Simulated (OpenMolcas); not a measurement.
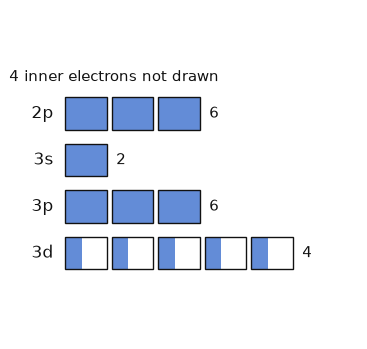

**Figure 1.** The outer shells of the leading configuration of the lowest level: a box for each of the 2l + 1 orbitals, shaded by the share of the shell that is filled, with the electron count at the right.

# Multiconfigurational calculation for Mn³⁺

System: Mn³⁺, among 6 point charges of −1 e at 2.1 Å, tetragonal octahedron (D4h), axial distortion 0.88, whose field is part of the energies.
Method: state-averaged SS-CASPT2, IPEA shift 0.25, imaginary shift 0.1 hartree, closed shells 3s 3p correlated, active space 4 electrons in the shell 3d, basis ANO-RCC-VTZP, DKH2 scalar Hamiltonian, spin-orbit coupling by RASSI with atomic mean-field integrals (OpenMolcas).

### The input
```
&GATEWAY
Coord
1

Mn 0.0 0.0 0.0
Basis=ANO-RCC-VTZP
Group=XYZ
NoMove
AngMom=0.0 0.0 0.0
AMFI
XField
3 Angstrom 0
2.100000 0.000000 0.000000 -1.000000
0.000000 2.100000 0.000000 -1.000000
0.000000 0.000000 1.848000 -1.000000
&SEWARD
&RASSCF
FileOrb=start.orb
Symmetry=1
Spin=5
nActEl=4 0 0
Inactive=3 6
Ras2=5 0
CIRoot=5 5 1
SDav=5
CIMx=300
Iter=120 100
PrWF=0.3
OrbListing=Nothing
MaxOrb=0
>>> COPY $Project.JobIph JOB001
&RASSCF
FileOrb=start.orb
Symmetry=1
Spin=3
nActEl=4 0 0
Inactive=3 6
Ras2=5 0
CIRoot=45 45 1
SDav=45
CIMx=300
Iter=120 100
PrWF=0.3
OrbListing=Nothing
MaxOrb=0
>>> COPY $Project.JobIph JOB002
&RASSCF
FileOrb=start.orb
Symmetry=1
Spin=1
nActEl=4 0 0
Inactive=3 6
Ras2=5 0
CIRoot=50 50 1
SDav=50
CIMx=300
Iter=120 100
PrWF=0.3
OrbListing=Nothing
MaxOrb=0
>>> COPY $Project.JobIph JOB003
&RASSI
NrOfJobIphs=3 5 45 50
1 2 3 4 5
1 2 3 4 5 6 7 8 9 10 11 12 13 14 15 16 17 18 19 20 21 22 23 24 25 26 27
28 29 30 31 32 33 34 35 36 37 38 39 40 41 42 43 44 45
1 2 3 4 5 6 7 8 9 10 11 12 13 14 15 16 17 18 19 20 21 22 23 24 25 26 27
28 29 30 31 32 33 34 35 36 37 38 39 40 41 42 43 44 45 46 47 48 49 50
IphNames
JOB001
JOB002
JOB003
EJob
SpinOrbit
DIPRint=1.0
SOCoupling=1000.0
Subsets=2
Property=9
'ANGMOM' 1 'ANGMOM' 2 'ANGMOM' 3 'MLTPL  1' 1 'MLTPL  1' 2 'MLTPL  1' 3
'AMFI' 1 'AMFI' 2 'AMFI' 3
SOProperty=3
'ANGMOM' 1 'ANGMOM' 2 'ANGMOM' 3
>>> COPY JOB001 $Project.JobIph
&CASPT2
Multistate=5 1 2 3 4 5
NoMult
Frozen=2 3
IPEA=0.25
Imaginary=0.1
MaxIter=60
WThr=0.0 0.3 0.05
PrWF=0.5
NoMix
>>> COPY JOB002 $Project.JobIph
&CASPT2
Multistate=45 1 2 3 4 5 6 7 8 9 10 11 12 13 14 15 16 17 18 19 20 21 22
23 24 25 26 27 28 29 30 31 32 33 34 35 36 37 38 39 40 41 42 43 44 45
NoMult
Frozen=2 3
IPEA=0.25
Imaginary=0.1
MaxIter=60
WThr=0.0 0.3 0.05
PrWF=0.5
NoMix
>>> COPY JOB003 $Project.JobIph
&CASPT2
Multistate=50 1 2 3 4 5 6 7 8 9 10 11 12 13 14 15 16 17 18 19 20 21 22
23 24 25 26 27 28 29 30 31 32 33 34 35 36 37 38 39 40 41 42 43 44 45 46
47 48 49 50
NoMult
Frozen=2 3
IPEA=0.25
Imaginary=0.1
MaxIter=60
WThr=0.0 0.3 0.05
PrWF=0.5
NoMix
```

The file start.orb holds starting orbitals from an earlier step. A driver script formed the levels outside the program, from RASSI's spin-orbit matrix and the CASPT2 energies (for multi-state variants, the effective Hamiltonian), averaged over the components of each term or state. The log and the time are those of the CASPT2 step.

Launched with:
```bash
OMP_NUM_THREADS=1 MOLCAS_MEM=1689 MOLCAS_PROJECT=a pymolcas a.inp > a.log  # once for each step of the input, in one work folder
```

### Output (extracts)
```
--- CASPT2 ---
Orbital specifications:
      -----------------------

      Symmetry species                           1   2
                                                ag  au
      Frozen orbitals                            2   3
      Inactive orbitals                          1   3
      Active orbitals                            5   0
      Secondary orbitals                        22  23
      Deleted orbitals                           0   0
      Number of basis functions                 30  29
Type of calculation                        SS-CASPT2
      Fock operator                              state-specific
      IPEA shift                                 0.25
      Real shift                                 0.00
      Imaginary shift                            0.10
      The input orbitals will be transformed to quasi-canonical
Reference energy:       -1160.1628347795
      E2 (Non-variational):      -0.3683630848
      Shift correction:          -0.0000704467
      E2 (Variational):          -0.3684335315
      Total energy:           -1160.5312683110
      Residual norm:              0.0000001346
      Reference weight:           0.95629
      Contributions to the CASPT2 correlation energy
      Active & Virtual Only:         -0.0446126460
      One Inactive Excited:          -0.1855236115
      Two Inactive Excited:          -0.1382268273
Reference energy:       -1160.1513145277
      E2 (Non-variational):      -0.3685649186
      Shift correction:          -0.0000698934
      E2 (Variational):          -0.3686348120
      Total energy:           -1160.5199493397
      Residual norm:              0.0000002408
      Reference weight:           0.95629
      Contributions to the CASPT2 correlation energy
      Active & Virtual Only:         -0.0446469084
      One Inactive Excited:          -0.1858250201
      Two Inactive Excited:          -0.1380929901
::    CASPT2 Root  1     Total energy:  -1160.53126831
::    CASPT2 Root  2     Total energy:  -1160.51994934
::    CASPT2 Root  3     Total energy:  -1160.51994931
::    CASPT2 Root  4     Total energy:  -1160.51961588
::    CASPT2 Root  5     Total energy:  -1160.51303056
--- CASPT2 ---
Orbital specifications:
      -----------------------

      Symmetry species                           1   2
                                                ag  au
      Frozen orbitals                            2   3
      Inactive orbitals                          1   3
      Active orbitals                            5   0
      Secondary orbitals                        22  23
      Deleted orbitals                           0   0
      Number of basis functions                 30  29
Type of calculation                        SS-CASPT2
      Fock operator                              state-specific
      IPEA shift                                 0.25
      Real shift                                 0.00
      Imaginary shift                            0.10
      The input orbitals will be transformed to quasi-canonical
Reference energy:       -1160.0546874945
      E2 (Non-variational):      -0.3762467304
      Shift correction:          -0.0000819256
      E2 (Variational):          -0.3763286560
      Total energy:           -1160.4310161505
      Residual norm:              0.0000006330
      Reference weight:           0.95462
      Contributions to the CASPT2 correlation energy
      Active & Virtual Only:         -0.0491403046
      One Inactive Excited:          -0.1924373473
      Two Inactive Excited:          -0.1346690784
Reference energy:       -1160.0531553688
      E2 (Non-variational):      -0.3764065594
      Shift correction:          -0.0000796545
      E2 (Variational):          -0.3764862139
      Total energy:           -1160.4296415827
      Residual norm:              0.0000007705
      Reference weight:           0.95465
      Contributions to the CASPT2 correlation energy
      Active & Virtual Only:         -0.0489857964
      One Inactive Excited:          -0.1932302948
      Two Inactive Excited:          -0.1341904682
::    CASPT2 Root  1     Total energy:  -1160.43101615
::    CASPT2 Root  2     Total energy:  -1160.42964158
::    CASPT2 Root  3     Total energy:  -1160.42964160
::    CASPT2 Root  4     Total energy:  -1160.43039214
::    CASPT2 Root  5     Total energy:  -1160.42676530
::    CASPT2 Root  6     Total energy:  -1160.42434285
::    CASPT2 Root  7     Total energy:  -1160.42434284
::    CASPT2 Root  8     Total energy:  -1160.42565569
::    CASPT2 Root  9     Total energy:  -1160.42255097
::    CASPT2 Root 10     Total energy:  -1160.42255098
::    CASPT2 Root 11     Total energy:  -1160.42453346
::    CASPT2 Root 12     Total energy:  -1160.42044974
::    CASPT2 Root 13     Total energy:  -1160.42178056
::    CASPT2 Root 14     Total energy:  -1160.42178056
::    CASPT2 Root 15     Total energy:  -1160.42049950
::    CASPT2 Root 16     Total energy:  -1160.41793002
::    CASPT2 Root 17     Total energy:  -1160.41793001
::    CASPT2 Root 18     Total energy:  -1160.41438080
::    CASPT2 Root 19     Total energy:  -1160.40791979
::    CASPT2 Root 20     Total energy:  -1160.40791980
::    CASPT2 Root 21     Total energy:  -1160.41031159
::    CASPT2 Root 22     Total energy:  -1160.40330723
::    CASPT2 Root 23     Total energy:  -1160.40539442
::    CASPT2 Root 24     Total energy:  -1160.40539442
::    CASPT2 Root 25     Total energy:  -1160.40383215
::    CASPT2 Root 26     Total energy:  -1160.40404197
::    CASPT2 Root 27     Total energy:  -1160.40349819
::    CASPT2 Root 28     Total energy:  -1160.39881870
::    CASPT2 Root 29     Total energy:  -1160.39531014
::    CASPT2 Root 30     Total energy:  -1160.39531014
--- CASPT2 ---
Orbital specifications:
      -----------------------

      Symmetry species                           1   2
                                                ag  au
      Frozen orbitals                            2   3
      Inactive orbitals                          1   3
      Active orbitals                            5   0
      Secondary orbitals                        22  23
      Deleted orbitals                           0   0
      Number of basis functions                 30  29
Type of calculation                        SS-CASPT2
      Fock operator                              state-specific
      IPEA shift                                 0.25
      Real shift                                 0.00
      Imaginary shift                            0.10
      The input orbitals will be transformed to quasi-canonical
Reference energy:       -1160.0048337255
      E2 (Non-variational):      -0.3812800669
      Shift correction:          -0.0000814091
      E2 (Variational):          -0.3813614760
      Total energy:           -1160.3861952015
      Residual norm:              0.0000005174
      Reference weight:           0.95377
      Contributions to the CASPT2 correlation energy
      Active & Virtual Only:         -0.0502196637
      One Inactive Excited:          -0.1999866964
      Two Inactive Excited:          -0.1310737069
Reference energy:       -1160.0047163947
      E2 (Non-variational):      -0.3813715372
      Shift correction:          -0.0000809571
      E2 (Variational):          -0.3814524943
      Total energy:           -1160.3861688891
      Residual norm:              0.0000005377
      Reference weight:           0.95377
      Contributions to the CASPT2 correlation energy
      Active & Virtual Only:         -0.0501461279
      One Inactive Excited:          -0.2005335101
      Two Inactive Excited:          -0.1306918992
::    CASPT2 Root  1     Total energy:  -1160.38619520
::    CASPT2 Root  2     Total energy:  -1160.38616889
::    CASPT2 Root  3     Total energy:  -1160.38040265
::    CASPT2 Root  4     Total energy:  -1160.38021593
::    CASPT2 Root  5     Total energy:  -1160.38021593
::    CASPT2 Root  6     Total energy:  -1160.37705358
::    CASPT2 Root  7     Total energy:  -1160.38453729
::    CASPT2 Root  8     Total energy:  -1160.37529959
::    CASPT2 Root  9     Total energy:  -1160.37529957
::    CASPT2 Root 10     Total energy:  -1160.37864664
::    CASPT2 Root 11     Total energy:  -1160.37660065
::    CASPT2 Root 12     Total energy:  -1160.37660065
::    CASPT2 Root 13     Total energy:  -1160.37738062
::    CASPT2 Root 14     Total energy:  -1160.37446089
::    CASPT2 Root 15     Total energy:  -1160.37446089
::    CASPT2 Root 16     Total energy:  -1160.37040998
::    CASPT2 Root 17     Total energy:  -1160.37594001
::    CASPT2 Root 18     Total energy:  -1160.37245624
::    CASPT2 Root 19     Total energy:  -1160.36234093
::    CASPT2 Root 20     Total energy:  -1160.36234091
::    CASPT2 Root 21     Total energy:  -1160.36050686
::    CASPT2 Root 22     Total energy:  -1160.36232873
::    CASPT2 Root 23     Total energy:  -1160.35745113
::    CASPT2 Root 24     Total energy:  -1160.34738876
::    CASPT2 Root 25     Total energy:  -1160.34073071
::    CASPT2 Root 26     Total energy:  -1160.33769121
::    CASPT2 Root 27     Total energy:  -1160.33327716
::    CASPT2 Root 28     Total energy:  -1160.33327715
::    CASPT2 Root 29     Total energy:  -1160.31922213
::    CASPT2 Root 30     Total energy:  -1160.31922213
```

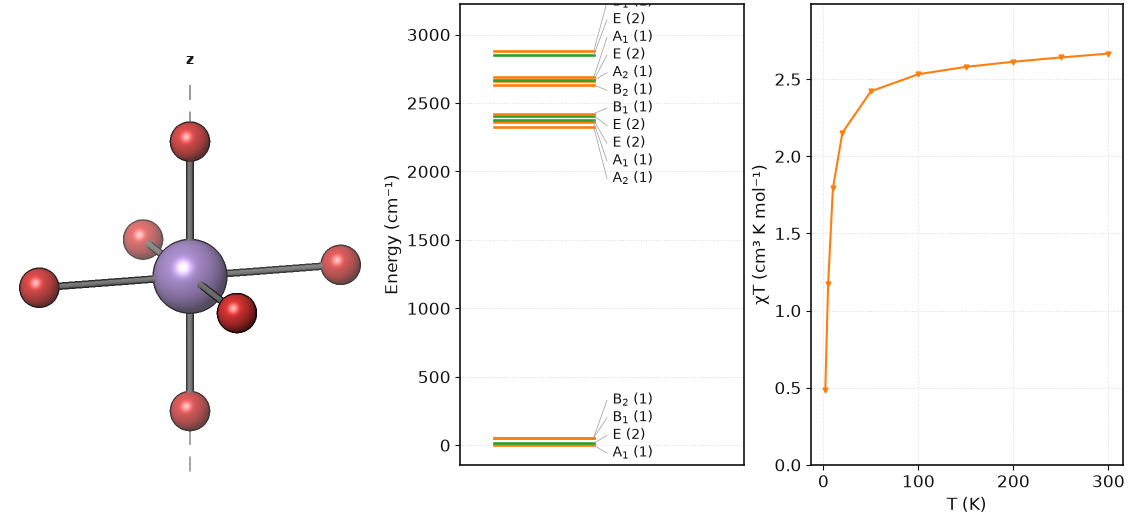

**Figure 2.** Mn³⁺ (3d⁴) among 6 point charges of −1 e at 2.1 Å, arranged as: tetragonal octahedron (D4h), axial distortion 0.88, with its levels and susceptibility. Labels give the representation in O, Td, D4 or D3 as the site allows (double group for half-integer spin) where it could be assigned and, in brackets, the degeneracy; spin-free states, where drawn, share the zero of the spin-orbit levels. Powder susceptibility by Van Vleck's formula. The ground level is A₁, non-degenerate, 100 % from states of spin multiplicity 5. The next level lies at 13 cm⁻¹ (E). χT is 0.488 cm³ K mol⁻¹ at 2 K and 2.67 at 300 K, an effective moment of 4.62 μB.

### Key numbers

```tsv
quantity	value
outcome	converged
energy of the lowest spin-free term	−1160.53127 hartree
energy of the lowest spin-orbit level	−1160.53168 hartree
CASPT2 correlation energy	−0.3684 hartree
largest spread among components of a term	0.0 cm⁻¹
lowest reference weight	0.940
hardware	1 CPU thread, shared host
wall time	11 s
```

### Remarks

To bear in mind: point charges lack covalency, field too small at true ligand charges; small active space favours high spin, ground spin may be wrong.
